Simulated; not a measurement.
## Geometry relaxation, with input and output: WS$_{2}$ (part 1 of 2)

- system: WS$_{2}$ (R3m, 3 atoms in the cell)
- method: DFT LDA+D3(BJ), scalar-relativistic, plane waves, PAW, PAW set soft_1, no spin polarisation

The structure derives from an entry of the Crystallography Open Database.

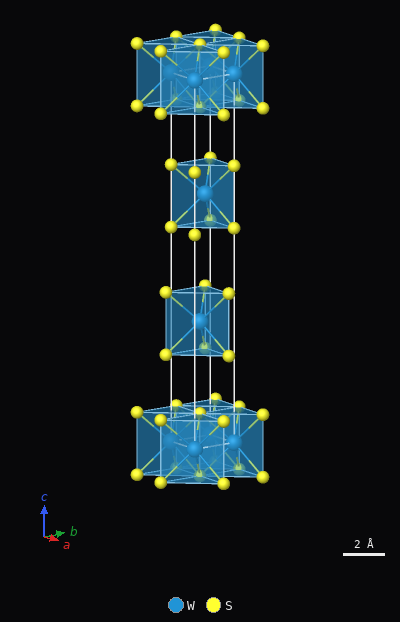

*The input geometry (polyhedral view of the cell 3 times as large as that of the calculation, set on its symmetry axes, seen slightly off an axis; polyhedra are completed across the faces of the cell).*

Summary:

- outcome: converged
- space group (tolerance 0.01 Å): R3m (160)
- electrons treated: 26
- free energy: −11873.9180 eV
- Fermi energy: 14.062 eV
- gap on the k-point mesh: 0.55 eV
- pressure: −0.02 GPa
- final volume: 47.49 Å³
- largest force (length of the vector) at the end: 0.001 eV/Å
- final cell: a = 5.982 Å, b = 5.982 Å, c = 5.982 Å, α = 30.03°, β = 30.03°, γ = 30.03°
- hardware: 4 threads of Intel Xeon @ 2.50GHz (Skylake/Cascade Lake), 32 GiB of memory available, shared host
- wall time: 36 s (CPU time 2.3 min)
- peak memory: 0.59 GiB

Remarks:

Notes on the run: the PAW datasets were made with another functional; the dispersion correction has no parameters fitted for this combination and takes those fitted for PBE. Spin–orbit coupling is left out, which matters for W.

The input:
```yaml
crystal:
  lattice:
    - [1.5790003843, 0.9116362969, 6.16333]
    - [-1.5790003843, 0.9116362969, 6.16333]
    - [0.0, -1.8232725938, 6.16333]
  atoms:
    - { symbol: W, position: [0.0, 0.0, 0.0] }
    - { symbol: S, position: [0.7503, 0.7503, 0.7503] }
    - { symbol: S, position: [0.581, 0.581, 0.581] }
basis:
  ecutwfc: 420
kpoints:
  mp_grid: { grid: [12, 12, 12] }
hamiltonian:
  xc: lda
  pseudopotentials: { kind: paw, paw: { folder: soft_1 } }
  dispersion: d3bj
scf:
  occupations: { method: gaussian, width: 0.02 }
output:
  forces: true
  stress: true
  eigenvalues: true
  write_density: true
  write_potential: true
  elf: true
  volumetric_format: npy
relax:
  adjacent_minimum: "off"
  f_tol: 0.005
  max_steps: 80
  cell: { stress_tol: 0.05 }
```

Launched with:
```bash
dft run input.yaml --threads 4 --pin off --max-ram 8192MiB --backend cpu --events-out ev --progress --plain --runs-dir out
```

What the program printed:
```
Warning: [file] the record states the generating functional pbe (its physics header spells it `PBE`), which answers neither for hamiltonian.xc's functional nor for the lda family's — results may be inconsistent (PPs are generated against a specific XC)
Warning: [file] the record states the generating functional pbe (its physics header spells it `PBE`), which answers neither for hamiltonian.xc's functional nor for the lda family's — results may be inconsistent (PPs are generated against a specific XC)
Warning: the engine holds no damping parameters fitted to this dispersion correction and functional, so the run takes those fitted to pbe (hamiltonian.dispersion, under Limitations)
basis.fft_grid_basis auto: the FFT boxes are laid along the combinations [[1, -1, 0], [0, 1, 0], [0, -1, 1]] of the cell's own vectors, 3.158, 6.427 and 3.158 Å long. The dense box has 24×45×24 points. Along the cell's own vectors, as sized, it would have 45×45×45, 3.52 times as many. Of the 6 symmetry operations that the crystal satisfies within crystal.symmetry.tolerance (time reversal apart; of a slab, those that keep its plane) the dense box along the cell's own vectors carries 6, and the one as laid loses 4 of those. basis.fft_grid_basis: typed keeps the cell's own vectors: state it where this run's energies or levels are differenced outside the engine with another run's, or held beside a run that keeps those vectors. Those combinations have planes normal to reciprocal vector 3, as the cell's own vectors have. Each planar average written beside output.write_density, output.write_potential has a row for each plane of the box: 24. The volumetric files lie along those combinations, not along the cell's own vectors: a cube or XSF file states them, and fields.json those of NumPy files.
Engine: dft, x86_64-unknown-linux-gnu
Pseudopotentials: kind: paw
Pseudopotential: W, paw, valence charge 14, recommended cutoff 420 eV (normal), [file]
Pseudopotential: S, paw, valence charge 6, recommended cutoff 420 eV (normal), [file]
Functional definition: SPW92
  exchange = slater_x
  correlation = pw_c
Crystal: 3 atoms, lattice volume = 53.232 Å³
Basis set: ecut = 420 eV, 1011 PW (Γ), FFT grids on a1−a2, a2, −a2+a3
Bands: 17, of which v1, the nominal top of the filled ones, is band 13 counted from 1 (12 counted from 0)
Symmetry: 6 space group operations
Space group: R3m (ITA 160), of the structure as read, at distance tolerance 3.8e-5 Å
k-points: 189 of 1728 (time reversal used)
Non-local potential: W, projectors of the file, l = 0: 3, l = 1: 2, l = 2: 2, l = 3: 1
Non-local potential: S, projectors of the file, l = 0: 2, l = 1: 2, l = 2: 1
PAW form: soft (Blöchl's): semilocal exchange-correlation on the pseudo side does not see the compensation charge
PAW frozen core: W, regenerated for the run's functional, and the local potential with it (the file was generated under x = pbe(κ = 0.804, μ = 0.2195149727645171), c = pbe(β = 0.06672455060314922))
PAW frozen core: S, regenerated for the run's functional, and the local potential with it (the file was generated under x = pbe(κ = 0.804, μ = 0.2195149727645171), c = pbe(β = 0.06672455060314922))
PAW one-centre angular grid: W, 590 points (default); XC on 64 Gauss nodes
PAW one-centre angular grid: S, 110 points (default); XC on 64 Gauss nodes
Initial density: superposition of atomic densities (chi_scale 0.1, normalization cell, long waves kept (reshape's long-wave potential 0.03 eV rms))
Initial wavefunctions: pseudopotential atomic-orbital guess
Functional: x = slater, c = lda
SCF iter   1: F=—  HF=-11874.276075 eV  |F-HF|=—  |Δ(HF+E_count)|=         —  Δρ=3.99e-2  dr2=1.61e0  ethr=3.10e-3  ⟨swp⟩=6.4  Hψ=20096  notcnv=0
preconditioner: auto → none  [insulator: Δε(μ)=0.791 eV  Ē_g=8.891 eV  σ=0.020 eV  W_gap=1.00  n_scr=16 (ndim 8)  ℏωp=21.6 eV  f_vac=0.001  D(μ)=0.00/eV (n_scr^D=0)  ε∞_Penn≈6.9]
SCF iter   2: F=—  HF=-11873.831269 eV  |F-HF|=—  |Δ(HF+E_count)|=   4.45e-1  Δρ=1.69e-2  dr2=1.85e-1  ethr=3.10e-3  ⟨swp⟩=3.0  Hψ=7285  notcnv=0
SCF iter   3: F=—  HF=-11873.790220 eV  |F-HF|=—  |Δ(HF+E_count)|=   4.10e-2  Δρ=8.73e-3  dr2=2.07e-2  ethr=7.12e-4  ⟨swp⟩=2.8  Hψ=5275  notcnv=0
SCF iter   4: F=—  HF=-11873.784198 eV  |F-HF|=—  |Δ(HF+E_count)|=   6.02e-3  Δρ=1.01e-3  dr2=6.54e-4  ethr=7.98e-5  ⟨swp⟩=2.1  Hψ=5259  notcnv=0
SCF iter   5: F=—  HF=-11873.784116 eV  |F-HF|=—  |Δ(HF+E_count)|=   8.23e-5  Δρ=1.58e-4  dr2=1.26e-5  ethr=2.52e-6  ⟨swp⟩=2.1  Hψ=4886  notcnv=0
SCF iter   6: F=—  HF=-11873.784114 eV  |F-HF|=—  |Δ(HF+E_count)|=   1.68e-6  Δρ=3.86e-5  dr2=6.23e-7  ethr=4.85e-8  ⟨swp⟩=2.2  Hψ=5612  notcnv=0
SCF iter   7: F=-11873.784114 eV  HF=-11873.784114 eV  |F-HF|=2.82e-8  |Δ(HF+E_count)|=   1.00e-7  Δρ=1.23e-5  dr2=5.73e-8  ethr=3.85e-10  ⟨swp⟩=13.2  Hψ=28240  notcnv=0
SCF 1 converged in 7 iterations: F = -11873.784114 eV  dr2 = 5.73e-8
  greatest PAW one-centre occupation: 0.999 electrons in one spin orbital (limit 2), on the W atom at site 0 (counted from 0), in its partial waves of l = 0
relax step   1: F+E_penalty+E_count = -11873.78411394 eV  Δ(F+E_penalty+E_count) = +0.000e0 eV  max|allowed force component| = 5.841e-1 eV/Å  Δτ_max = 0.0000 Å  P = -7.657 GPa  Ω = 53.232 Å³  (7 SCF iters, dr2 threshold 1.00e-7 eV, accepted)
Crystal: 3 atoms, lattice volume = 46.800 Å³
Basis set: ecut = 420 eV, 919 PW (Γ), FFT grids on a1−a2, a2, −a2+a3
Initial density: handed on by an earlier stage of this run
Initial wavefunctions: those handed on with the density
iter 1 solved again at ethr=6.56e-4 eV; its pass at ethr=3.10e-3 eV (dr2=1.71e-1 eV) is discarded
SCF iter   1: F=—  HF=-11873.908006 eV  |F-HF|=—  |Δ(HF+E_count)|=         —  Δρ=1.04e-2  dr2=1.75e-1  ethr=6.56e-4  ⟨swp⟩=2.0  Hψ=22664  notcnv=0
preconditioner: auto → none  [insulator: Δε(μ)=0.625 eV  Ē_g=9.211 eV  σ=0.020 eV  W_gap=1.00  n_scr=10 (ndim 8)  ℏωp=23.0 eV  f_vac=0.000  D(μ)=0.00/eV (n_scr^D=0)  ε∞_Penn≈7.3]
SCF iter   2: F=—  HF=-11873.873251 eV  |F-HF|=—  |Δ(HF+E_count)|=   3.48e-2  Δρ=4.45e-3  dr2=1.08e-2  ethr=6.56e-4  ⟨swp⟩=2.9  Hψ=5732  notcnv=0
SCF iter   3: F=—  HF=-11873.870421 eV  |F-HF|=—  |Δ(HF+E_count)|=   2.83e-3  Δρ=2.16e-3  dr2=1.11e-3  ethr=4.14e-5  ⟨swp⟩=3.0  Hψ=5907  notcnv=0
SCF iter   4: F=—  HF=-11873.870204 eV  |F-HF|=—  |Δ(HF+E_count)|=   2.18e-4  Δρ=3.96e-4  dr2=4.17e-5  ethr=4.27e-6  ⟨swp⟩=2.4  Hψ=4540  notcnv=0
SCF iter   5: F=—  HF=-11873.870198 eV  |F-HF|=—  |Δ(HF+E_count)|=   6.16e-6  Δρ=6.18e-5  dr2=1.13e-6  ethr=1.60e-7  ⟨swp⟩=2.3  Hψ=5030  notcnv=0
SCF iter   6: F=-11873.870198 eV  HF=-11873.870198 eV  |F-HF|=4.23e-8  |Δ(HF+E_count)|=   5.37e-8  Δρ=1.07e-5  dr2=5.86e-8  ethr=1.15e-9  ⟨swp⟩=13.3  Hψ=28175  notcnv=0
SCF 2 converged in 6 iterations: F = -11873.870198 eV  dr2 = 5.86e-8
relax step   2: F+E_penalty+E_count = -11873.87019755 eV  Δ(F+E_penalty+E_count) = -8.608e-2 eV  max|allowed force component| = 2.106e-1 eV/Å  Δτ_max = 0.1193 Å  P = +3.503 GPa  Ω = 46.800 Å³  energy of the carried Pulay correction = +2.441e-3 eV  (6 SCF iters, dr2 threshold 3.00e-7 eV, accepted)
Crystal: 3 atoms, lattice volume = 47.804 Å³
Basis set: ecut = 420 eV, 937 PW (Γ), FFT grids on a1−a2, a2, −a2+a3
iter 1 solved again at ethr=6.82e-5 eV; its pass at ethr=3.10e-3 eV (dr2=1.77e-2 eV) is discarded
SCF iter   1: F=—  HF=-11873.920714 eV  |F-HF|=—  |Δ(HF+E_count)|=         —  Δρ=3.05e-3  dr2=1.86e-2  ethr=6.82e-5  ⟨swp⟩=2.0  Hψ=22473  notcnv=0
preconditioner: auto → none  [insulator: Δε(μ)=0.614 eV  Ē_g=9.126 eV  σ=0.020 eV  W_gap=1.00  n_scr=16 (ndim 8)  ℏωp=22.8 eV  f_vac=0.001  D(μ)=0.00/eV (n_scr^D=0)  ε∞_Penn≈7.2]
SCF iter   2: F=—  HF=-11873.917476 eV  |F-HF|=—  |Δ(HF+E_count)|=   3.24e-3  Δρ=1.24e-3  dr2=8.06e-4  ethr=6.82e-5  ⟨swp⟩=2.7  Hψ=5471  notcnv=0
SCF iter   3: F=—  HF=-11873.917247 eV  |F-HF|=—  |Δ(HF+E_count)|=   2.29e-4  Δρ=5.39e-4  dr2=1.96e-4  ethr=3.10e-6  ⟨swp⟩=2.1  Hψ=4820  notcnv=0
SCF iter   4: F=—  HF=-11873.917228 eV  |F-HF|=—  |Δ(HF+E_count)|=   1.92e-5  Δρ=2.45e-4  dr2=3.84e-5  ethr=7.54e-7  ⟨swp⟩=1.4  Hψ=3484  notcnv=0
SCF iter   5: F=—  HF=-11873.917222 eV  |F-HF|=—  |Δ(HF+E_count)|=   5.34e-6  Δρ=5.43e-5  dr2=1.77e-6  ethr=1.48e-7  ⟨swp⟩=2.1  Hψ=4145  notcnv=0
SCF iter   6: F=-11873.917222 eV  HF=-11873.917222 eV  |F-HF|=1.06e-8  |Δ(HF+E_count)|=   1.41e-7  Δρ=6.14e-6  dr2=1.76e-8  ethr=1.15e-9  ⟨swp⟩=13.1  Hψ=27351  notcnv=0
SCF 3 converged in 6 iterations: F = -11873.917222 eV  dr2 = 1.76e-8
relax step   3: F+E_penalty+E_count = -11873.91722208 eV  Δ(F+E_penalty+E_count) = -4.702e-2 eV  max|allowed force component| = 8.891e-2 eV/Å  Δτ_max = 0.0027 Å  P = -0.361 GPa  Ω = 47.804 Å³  energy of the carried Pulay correction = +2.039e-3 eV  (6 SCF iters, dr2 threshold 3.00e-7 eV, accepted)
Crystal: 3 atoms, lattice volume = 47.379 Å³
iter 1 solved again at ethr=3.13e-6 eV; its pass at ethr=3.10e-3 eV (dr2=8.14e-4 eV) is discarded
SCF iter   1: F=—  HF=-11873.916556 eV  |F-HF|=—  |Δ(HF+E_count)|=         —  Δρ=1.34e-3  dr2=9.83e-4  ethr=3.13e-6  ⟨swp⟩=2.0  Hψ=23604  notcnv=0
preconditioner: auto → none  [insulator: Δε(μ)=0.554 eV  Ē_g=9.177 eV  σ=0.020 eV  W_gap=1.00  n_scr=16 (ndim 8)  ℏωp=22.9 eV  f_vac=0.000  D(μ)=0.00/eV (n_scr^D=0)  ε∞_Penn≈7.2]
SCF iter   2: F=—  HF=-11873.916267 eV  |F-HF|=—  |Δ(HF+E_count)|=   2.89e-4  Δρ=4.73e-4  dr2=6.94e-5  ethr=3.13e-6  ⟨swp⟩=2.0  Hψ=4551  notcnv=0
SCF iter   3: F=—  HF=-11873.916252 eV  |F-HF|=—  |Δ(HF+E_count)|=   1.51e-5  Δρ=1.64e-4  dr2=9.83e-6  ethr=2.67e-7  ⟨swp⟩=2.0  Hψ=4549  notcnv=0
SCF iter   4: F=—  HF=-11873.916250 eV  |F-HF|=—  |Δ(HF+E_count)|=   1.63e-6  Δρ=5.13e-5  dr2=6.76e-7  ethr=3.78e-8  ⟨swp⟩=2.1  Hψ=4705  notcnv=0
iter 5 did not close the SCF: its close was put off for the readings that it lacked (scf_convergence_deferred on its scf_iter line)
SCF iter   5: F=-11873.916250 eV  HF=-11873.916250 eV  |F-HF|=2.71e-10  |Δ(HF+E_count)|=   2.03e-8  Δρ=5.93e-6  dr2=7.41e-9  ethr=2.60e-9  ⟨swp⟩=2.1  Hψ=4515  notcnv=0
SCF iter   6: F=-11873.916250 eV  HF=-11873.916250 eV  |F-HF|=7.79e-10  |Δ(HF+E_count)|=   1.63e-9  Δρ=9.04e-7  dr2=9.23e-10  ethr=2.85e-11  ⟨swp⟩=7.1  Hψ=22041  notcnv=0
SCF 4 converged in 6 iterations: F = -11873.916250 eV  dr2 = 9.23e-10
relax step   4: F+E_penalty+E_count = -11873.91625029 eV  Δ(F+E_penalty+E_count) = +9.718e-4 eV  max|allowed force component| = 2.869e-1 eV/Å  Δτ_max = 0.0010 Å  P = +1.684 GPa  Ω = 47.379 Å³  energy of the carried Pulay correction = +2.208e-3 eV  (6 SCF iters, dr2 threshold 3.00e-7 eV, rejected (line search))
Crystal: 3 atoms, lattice volume = 47.641 Å³
iter 1 solved again at ethr=2.65e-6 eV; its pass at ethr=3.10e-3 eV (dr2=6.88e-4 eV) is discarded
SCF iter   1: F=—  HF=-11873.919480 eV  |F-HF|=—  |Δ(HF+E_count)|=         —  Δρ=9.50e-4  dr2=6.70e-4  ethr=2.65e-6  ⟨swp⟩=3.0  Hψ=21555  notcnv=0
preconditioner: auto → none  [insulator: Δε(μ)=0.565 eV  Ē_g=9.125 eV  σ=0.020 eV  W_gap=1.00  n_scr=16 (ndim 8)  ℏωp=22.8 eV  f_vac=0.000  D(μ)=0.00/eV (n_scr^D=0)  ε∞_Penn≈7.3]
SCF iter   2: F=—  HF=-11873.919304 eV  |F-HF|=—  |Δ(HF+E_count)|=   1.76e-4  Δρ=3.05e-4  dr2=3.46e-5  ethr=2.58e-6  ⟨swp⟩=2.0  Hψ=4467  notcnv=0
SCF iter   3: F=—  HF=-11873.919295 eV  |F-HF|=—  |Δ(HF+E_count)|=   9.22e-6  Δρ=1.05e-4  dr2=6.80e-6  ethr=1.33e-7  ⟨swp⟩=2.7  Hψ=5901  notcnv=0
SCF iter   4: F=—  HF=-11873.919295 eV  |F-HF|=—  |Δ(HF+E_count)|=   5.04e-9  Δρ=3.30e-5  dr2=1.91e-7  ethr=2.62e-8  ⟨swp⟩=2.0  Hψ=4425  notcnv=0
SCF iter   5: F=—  HF=-11873.919295 eV  |F-HF|=—  |Δ(HF+E_count)|=   2.63e-9  Δρ=3.23e-6  dr2=2.53e-9  ethr=7.35e-10  ⟨swp⟩=2.6  Hψ=5517  notcnv=0
SCF iter   6: F=—  HF=-11873.919295 eV  |F-HF|=—  |Δ(HF+E_count)|=  9.09e-11  Δρ=4.28e-7  dr2=4.35e-11  ethr=9.73e-12  ⟨swp⟩=2.5  Hψ=5607  notcnv=0
SCF iter   7: F=-11873.919295 eV  HF=-11873.919295 eV  |F-HF|=1.82e-12  |Δ(HF+E_count)|=  1.27e-11  Δρ=7.56e-8  dr2=1.03e-12  ethr=1.00e-12  ⟨swp⟩=7.5  Hψ=16640  notcnv=0
SCF 5 converged in 7 iterations: F = -11873.919295 eV  dr2 = 1.03e-12
relax step   5: F+E_penalty+E_count = -11873.91929469 eV  Δ(F+E_penalty+E_count) = -2.073e-3 eV  max|allowed force component| = 1.407e-2 eV/Å  Δτ_max = 0.0049 Å  P = -0.047 GPa  Ω = 47.641 Å³  energy of the carried Pulay correction = +2.104e-3 eV  (7 SCF iters, accepted)
Crystal: 3 atoms, lattice volume = 47.493 Å³
Basis set: ecut = 420 eV, 931 PW (Γ), FFT grids on a1−a2, a2, −a2+a3
iter 1 solved again at ethr=4.67e-7 eV; its pass at ethr=3.10e-3 eV (dr2=1.22e-4 eV) is discarded
SCF iter   1: F=—  HF=-11873.919738 eV  |F-HF|=—  |Δ(HF+E_count)|=         —  Δρ=5.35e-4  dr2=9.46e-5  ethr=4.67e-7  ⟨swp⟩=3.0  Hψ=22091  notcnv=0
preconditioner: auto → none  [insulator: Δε(μ)=0.545 eV  Ē_g=9.124 eV  σ=0.020 eV  W_gap=1.00  n_scr=16 (ndim 8)  ℏωp=22.9 eV  f_vac=0.000  D(μ)=0.00/eV (n_scr^D=0)  ε∞_Penn≈7.3]
SCF iter   2: F=—  HF=-11873.919715 eV  |F-HF|=—  |Δ(HF+E_count)|=   2.27e-5  Δρ=2.40e-4  dr2=2.00e-5  ethr=3.64e-7  ⟨swp⟩=2.5  Hψ=4910  notcnv=0
SCF iter   3: F=—  HF=-11873.919712 eV  |F-HF|=—  |Δ(HF+E_count)|=   2.59e-6  Δρ=5.60e-5  dr2=1.93e-6  ethr=7.69e-8  ⟨swp⟩=2.3  Hψ=4472  notcnv=0
iter 4 did not close the SCF: its close was put off for the readings that it lacked (scf_convergence_deferred on its scf_iter line)
SCF iter   4: F=-11873.919712 eV  HF=-11873.919712 eV  |F-HF|=1.04e-7  |Δ(HF+E_count)|=   4.96e-7  Δρ=1.56e-5  dr2=1.47e-7  ethr=7.44e-9  ⟨swp⟩=2.1  Hψ=4703  notcnv=0
iter 5 did not close the SCF: its close was put off for the readings that it lacked (scf_convergence_deferred on its scf_iter line)
SCF iter   5: F=-11873.919712 eV  HF=-11873.919712 eV  |F-HF|=8.44e-10  |Δ(HF+E_count)|=   2.25e-8  Δρ=2.50e-6  dr2=2.04e-9  ethr=5.66e-10  ⟨swp⟩=2.1  Hψ=4333  notcnv=0
SCF iter   6: F=-11873.919712 eV  HF=-11873.919712 eV  |F-HF|=1.56e-10  |Δ(HF+E_count)|=  3.67e-10  Δρ=4.32e-7  dr2=1.84e-10  ethr=7.86e-12  ⟨swp⟩=7.1  Hψ=20938  notcnv=0
SCF 6 converged in 6 iterations: F = -11873.919712 eV  dr2 = 1.84e-10
relax step   6: F+E_penalty+E_count = -11873.91971185 eV  Δ(F+E_penalty+E_count) = -4.172e-4 eV  max|allowed force component| = 1.398e-2 eV/Å  Δτ_max = 0.0068 Å  P = -0.073 GPa  Ω = 47.493 Å³  energy of the carried Pulay correction = +2.163e-3 eV  (6 SCF iters, dr2 threshold 3.00e-7 eV, accepted)
iter 1 solved again at ethr=7.88e-9 eV; its pass at ethr=3.10e-3 eV (dr2=2.05e-6 eV) is discarded
```
